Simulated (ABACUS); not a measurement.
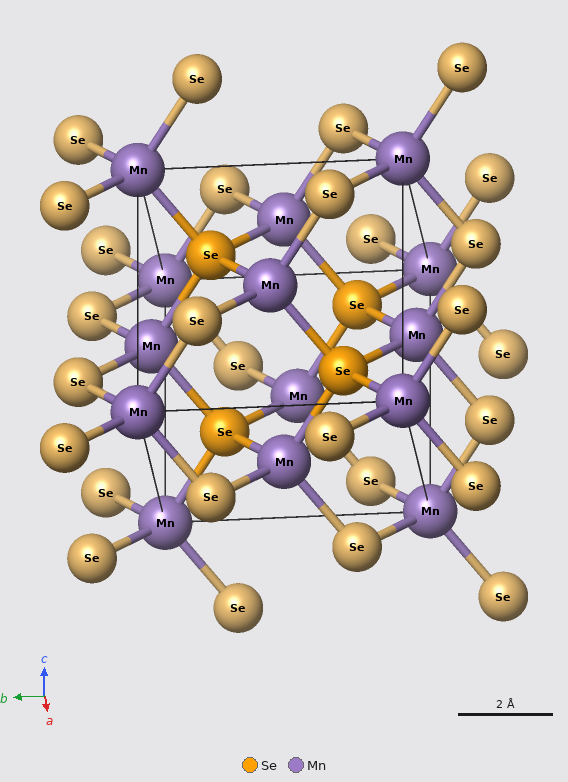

Figure 1. The input geometry (ball-and-stick view of the cell 4 times as large as that of the calculation, set on its symmetry axes, seen at an oblique angle; neighbours outside the cell are drawn fainter). Near neighbours in the crystal (not all of them lie inside the picture): Se has 4 Mn at 2.47 Å; Mn has 4 Se at 2.47 Å.

# Single-point calculation at one volume of an equation of state, with input and output: MnSe (part 1 of 2)

MnSe (F-43m, 2 atoms in the cell), computed with Kohn-Sham DFT of a periodic cell, TASK, SG15 ONCV 1.2 PBE, spin-polarised (ABACUS 3.10.1).

The structure derives from an entry of the Crystallography Open Database. It belongs to a series of runs on one base structure; here: volume scaled by 0.94.

**Input file**
```
INPUT_PARAMETERS
suffix              MnSe
calculation         scf
basis_type          pw
pseudo_dir          ./
symmetry            1
dft_functional      MGGA_X_TASK+LDA_C_PW
ecutwfc             112
pseudo_rcut         10
nspin               2
nbands              17
ks_solver           dav
smearing_method     fd
smearing_sigma      0.00367493
scf_thr             1e-08
scf_nmax            100
mixing_type         broyden
mixing_beta         0.4
cal_force           1
cal_stress          1
mixing_tau          1
kpar                4
```

**File STRU**
```
ATOMIC_SPECIES
Se 78.9710 Se_ONCV_PBE-1.2.upf
Mn 54.9380 Mn_ONCV_PBE-1.2.upf

LATTICE_CONSTANT
1.8897261246

LATTICE_VECTORS
0.0000000000 2.8505955764 2.8505955764
2.8505955764 0.0000000000 2.8505955764
2.8505955764 2.8505955764 0.0000000000

ATOMIC_POSITIONS
Direct

Se
0.0
1
0.7500000000 0.7500000000 0.7500000000 1 1 1 mag 0

Mn
0.0
1
0.0000000000 0.0000000000 0.0000000000 1 1 1 mag 4
```

**File KPT**
```
K_POINTS
0
Gamma
5 5 5 0 0 0
```

Run as:
```bash
OMP_NUM_THREADS=1 mpirun -np 4 abacus > log
```

**The program's output**
```
ABACUS v3.10.1

               Atomic-orbital Based Ab-initio Computation at UStc

 ------------------------------------------------------------------------------------

 READING GENERAL INFORMATION
                           global_out_dir = OUT.MnSe/
                           global_in_card = INPUT
                               pseudo_dir = ./
                              orbital_dir =
                                    DSIZE = 4
                                    GSIZE = 1

 READING UNITCELL INFORMATION
                                    ntype = 2
                  lattice constant (Bohr) = 1.88973
              lattice constant (Angstrom) = 1

 READING ATOM TYPE 1
                               atom label = Se
                      L=0, number of zeta = 1
                      L=1, number of zeta = 1
                      L=2, number of zeta = 1
             number of atom for this type = 1
               magnetization of element 1 = 0

 READING ATOM TYPE 2
                               atom label = Mn
                      L=0, number of zeta = 1
                      L=1, number of zeta = 1
                      L=2, number of zeta = 1
             number of atom for this type = 1
               magnetization of element 2 = 4

                        TOTAL ATOM NUMBER = 2
DIRECT COORDINATES
    atom                   x                   y                   z     mag                  vx                  vy                  vz
taud_Se1            0.7500000000        0.7500000000        0.7500000000  0.0000        0.0000000000        0.0000000000        0.0000000000
taud_Mn1            0.0000000000        0.0000000000        0.0000000000  4.0000        0.0000000000        0.0000000000        0.0000000000

                          Volume (Bohr^3) = 312.632
                             Volume (A^3) = 46.3272

 Lattice vectors: (Cartesian coordinate: in unit of a_0)
                   +0             +2.8506             +2.8506
              +2.8506                  +0             +2.8506
              +2.8506             +2.8506                  +0
 Reciprocal vectors: (Cartesian coordinate: in unit of 2 pi/a_0)
            -0.175402           +0.175402           +0.175402
            +0.175402           -0.175402           +0.175402
            +0.175402           +0.175402           -0.175402
 The esolver type has been set to : ksdft_pw

                PAO radial cut off (Bohr) = 10

 Read in pseudopotential file is Se_ONCV_PBE-1.2.upf
                     pseudopotential type = NC
          exchange-correlation functional = PBE
                 nonlocal core correction = 0
                        valence electrons = 6
                                     lmax = 2
                           number of zeta = 0
                     number of projectors = 6
                           L of projector = 0
                           L of projector = 0
                           L of projector = 1
                           L of projector = 1
                           L of projector = 2
                           L of projector = 2
 XC functional updated to : MGGA_X_TASK+LDA_C_PW
          exchange-correlation functional = MGGA_X_TASK+LDA_C_PW
                PAO radial cut off (Bohr) = 10

 Read in pseudopotential file is Mn_ONCV_PBE-1.2.upf
                     pseudopotential type = NC
          exchange-correlation functional = PBE
                 nonlocal core correction = 0
                        valence electrons = 15
                                     lmax = 2
                           number of zeta = 0
                     number of projectors = 6
                           L of projector = 0
                           L of projector = 0
                           L of projector = 1
                           L of projector = 1
                           L of projector = 2
                           L of projector = 2
 XC functional updated to : MGGA_X_TASK+LDA_C_PW
          exchange-correlation functional = MGGA_X_TASK+LDA_C_PW
     initial pseudo atomic orbital number = 0
 The readin total magnetization is 4

 SETUP THE ELECTRONS NUMBER
            electron number of element Se = 6
      total electron number of element Se = 6
            electron number of element Mn = 15
      total electron number of element Mn = 15
            AUTOSET number of electrons:  = 21
                           occupied bands = 11
                                   NBANDS = 17
                                   NLOCAL = 18

%%%%%%%%%%%%%%%%%%%%%%%%%%%%%%%%%%%%%%%%%%%%%%%%%%%%%%%%%%%%%%%%%%%%%%%%%%%%%%%%%%%%%%%%%%%%%%%%%%%%%%%%%%
 Warning: the number of valence electrons in pseudopotential > 7 for Mn: [Ar] 3d5 4s2
 Pseudopotentials with additional electrons can yield (more) accurate outcomes, but may be less efficient.
 If you're confident that your chosen pseudopotential is appropriate, you can safely ignore this warning.
%%%%%%%%%%%%%%%%%%%%%%%%%%%%%%%%%%%%%%%%%%%%%%%%%%%%%%%%%%%%%%%%%%%%%%%%%%%%%%%%%%%%%%%%%%%%%%%%%%%%%%%%%%

 SETUP THE PLANE WAVE BASIS
 energy cutoff for charge/potential (unit:Ry) = 448
            fft grid for charge/potential = [ 54, 54, 54 ]
                        fft grid division = [ 1, 1, 1 ]
        big fft grid for charge/potential = [ 54, 54, 54 ]
                                     nbxx = 157464
                                     nrxx = 157464

 SETUP PLANE WAVES FOR CHARGE/POTENTIAL
                    number of plane waves = 50237
                         number of sticks = 1789

 PARALLEL PW FOR CHARGE/POTENTIAL
     PROC   COLUMNS(POT)             PW
        1           1789          50237
 --------------- sum -------------------
        1           1789          50237
                            number of |g| = 442
                                  max |g| = 40.4878
                                  min |g| = 0

----------- Double Check Mixing Parameters Begin ------------
mixing_type: broyden
mixing_beta: 0.4
mixing_gg0: 1
mixing_gg0_min: 0.1
mixing_beta_mag: 1.6
mixing_gg0_mag: 0
mixing_ndim: 8
----------- Double Check Mixing Parameters End ------------

 LATTICE VECTORS: (CARTESIAN COORDINATE: IN UNIT OF A0)
                   +0             +2.8506             +2.8506
              +2.8506                  +0             +2.8506
              +2.8506             +2.8506                  +0
                       right hand lattice = 1
                                   NORM_A = 4.03135
                                   NORM_B = 4.03135
                                   NORM_C = 4.03135
                           ALPHA (DEGREE) = 60
                           BETA  (DEGREE) = 60
                           GAMMA (DEGREE) = 60

 The lattice vectors have been changed (STRU_SIMPLE.cif)

(for optimal symmetric configuration:)
                             BRAVAIS TYPE = 3
                     BRAVAIS LATTICE NAME = 03. Cubic F (face-centered)
                                    ibrav = 3
                                    IBRAV = 3
                                  BRAVAIS = FACE CENTERED CUBIC
                       LATTICE CONSTANT A = 5.70119
Original cell was already a primitive cell.
                        ROTATION MATRICES = 48
              PURE POINT GROUP OPERATIONS = 24
                   SPACE GROUP OPERATIONS = 24
                                       C2 = 3
                                       C3 = 8
                                       C4 = 0
                                       C6 = 0
                                       S1 = 6
                                       S3 = 0
                                       S4 = 6
                                       S6 = 0
                              POINT GROUP = T_d
                                       C2 = 3
                                       C3 = 8
                                       C4 = 0
                                       C6 = 0
                                       S1 = 6
                                       S3 = 0
                                       S4 = 6
                                       S6 = 0
               POINT GROUP IN SPACE GROUP = T_d

 SETUP K-POINTS
                                    nspin = 2
                   Input type of k points = Monkhorst-Pack(Gamma)
                                   nkstot = 125
                       right hand lattice = 1
(for reciprocal lattice: )
                             BRAVAIS TYPE = 2
                     BRAVAIS LATTICE NAME = 02. Cubic I (body-centered)
                                    ibrav = 2
                       right hand lattice = 1
(for k-lattice: )
                             BRAVAIS TYPE = 2
                     BRAVAIS LATTICE NAME = 02. Cubic I (body-centered)
                                    ibrav = 2
                       right hand lattice = 1
                        ROTATION MATRICES = 48
                               nkstot_ibz = 10
K-POINTS REDUCTION ACCORDING TO SYMMETRY
     IBZ    DIRECT_X    DIRECT_Y    DIRECT_Z  WEIGHT  ibz2bz
       1  0.00000000  0.00000000  0.00000000  0.0080       0
       2  0.20000000  0.20000000  0.20000000  0.0640       1
       3  0.40000000  0.40000000  0.40000000  0.0640       2
       4  0.20000000  0.20000000  0.00000000  0.0480       6
       5  0.40000000  0.40000000  0.20000000  0.1920       7
       6 -0.40000000  0.40000000  0.40000000  0.1920       8
       7  0.40000000  0.20000000  0.20000000  0.0960       9
       8  0.40000000  0.40000000  0.00000000  0.0480      12
       9 -0.20000000  0.40000000  0.40000000  0.0960      13
      10 -0.40000000  0.40000000  0.20000000  0.1920      38

                               nkstot now = 10
[... K-POINTS DIRECT COORDINATES: 10 rows ...]

           k-point number in this process = 3
       minimum distributed K point number = 2
[... stars of the k points ...]
                             nks(nspin=2) = 6
                          nkstot(nspin=2) = 20

[... K-POINTS CARTESIAN COORDINATES: 6 rows ...]

[... K-POINTS DIRECT COORDINATES: 6 rows ...]

 SETUP PLANE WAVES FOR WAVE FUNCTIONS
     energy cutoff for wavefunc (unit:Ry) = 112
              fft grid for wave functions = [ 54, 54, 54 ]
                    number of plane waves = 6879
                         number of sticks = 475

 PARALLEL PW FOR WAVE FUNCTIONS
     PROC   COLUMNS(POT)             PW
        1            475           6879
 --------------- sum -------------------
        1            475           6879

 SETUP NONLOCAL PSEUDOPOTENTIALS IN PLANE WAVE BASIS
 Se non-local projectors:
 projector 1 L=0
 projector 2 L=0
 projector 3 L=1
 projector 4 L=1
 projector 5 L=2
 projector 6 L=2
 Mn non-local projectors:
 projector 1 L=0
 projector 2 L=0
 projector 3 L=1
 projector 4 L=1
 projector 5 L=2
 projector 6 L=2
      TOTAL NUMBER OF NONLOCAL PROJECTORS = 36

 Init Non-Local PseudoPotential table :
 Init Non-Local-Pseudopotential done.

                                     npwx = 6261

 -------------------------------------------
 SELF-CONSISTENT
 -------------------------------------------
                                 init_chg = atomic

 PW ALGORITHM --------------- ION=   1  ELEC=   1--------------------------------

 Notice: Threshold on eigenvalues was too large.
 hsover_error=0.21 > DRHO=0.150382
 Origin diag ethr = 0.01
 New diag ethr = 0.000716106
          total magnetism (Bohr mag/cell) = 4.78153
       absolute magnetism (Bohr mag/cell) = 4.78452
                        nelec for spin up = 12.8908
                      nelec for spin down = 8.10923

 Density error is 0.141760743918
                          Error Threshold = 0.000716105831699
----------------------------------------------------------
     Energy           Rydberg                 eV
----------------------------------------------------------
 E_KohnSham     -215.4247159965      -2931.0036275846
 E_Harris       -219.3446280844      -2984.3367676389
 E_Fermi        0.8021652662         10.9140183585
----------------------------------------------------------

 PW ALGORITHM --------------- ION=   1  ELEC=   2--------------------------------
          total magnetism (Bohr mag/cell) = 4.99996099937
       absolute magnetism (Bohr mag/cell) = 5.03638226077
                        nelec for spin up = 12.9999804997
                      nelec for spin down = 8.00001950031

 Density error is 0.0271921394202
                          Error Threshold = 0.000675051161512
----------------------------------------------------------
     Energy           Rydberg                 eV
----------------------------------------------------------
 E_KohnSham     -215.5756978033      -2933.0578404512
 E_Harris       -214.9175419578      -2924.1031707799
 E_Fermi        0.8647659959         11.7657449810
----------------------------------------------------------

 PW ALGORITHM --------------- ION=   1  ELEC=   3--------------------------------
          total magnetism (Bohr mag/cell) = 4.99999799188
       absolute magnetism (Bohr mag/cell) = 5.05810949813
                        nelec for spin up = 12.9999989959
                      nelec for spin down = 8.00000100406

 Density error is 0.00760592411835
                          Error Threshold = 0.000129486378191
----------------------------------------------------------
     Energy           Rydberg                 eV
----------------------------------------------------------
 E_KohnSham     -215.7712744153      -2935.7187967702
 E_Harris       -215.4342485224      -2931.1333242527
 E_Fermi        0.8649372005         11.7680743388
----------------------------------------------------------

 PW ALGORITHM --------------- ION=   1  ELEC=   4--------------------------------
          total magnetism (Bohr mag/cell) = 4.99999975384
       absolute magnetism (Bohr mag/cell) = 5.09828638475
                        nelec for spin up = 12.9999998769
                      nelec for spin down = 8.00000012308

 Density error is 0.00293380671831
                          Error Threshold = 3.62186862779e-05
----------------------------------------------------------
     Energy           Rydberg                 eV
----------------------------------------------------------
 E_KohnSham     -215.8876015070      -2937.3015080491
 E_Harris       -216.0783027804      -2939.8961319827
 E_Fermi        0.8660513545         11.7832331822
----------------------------------------------------------
```
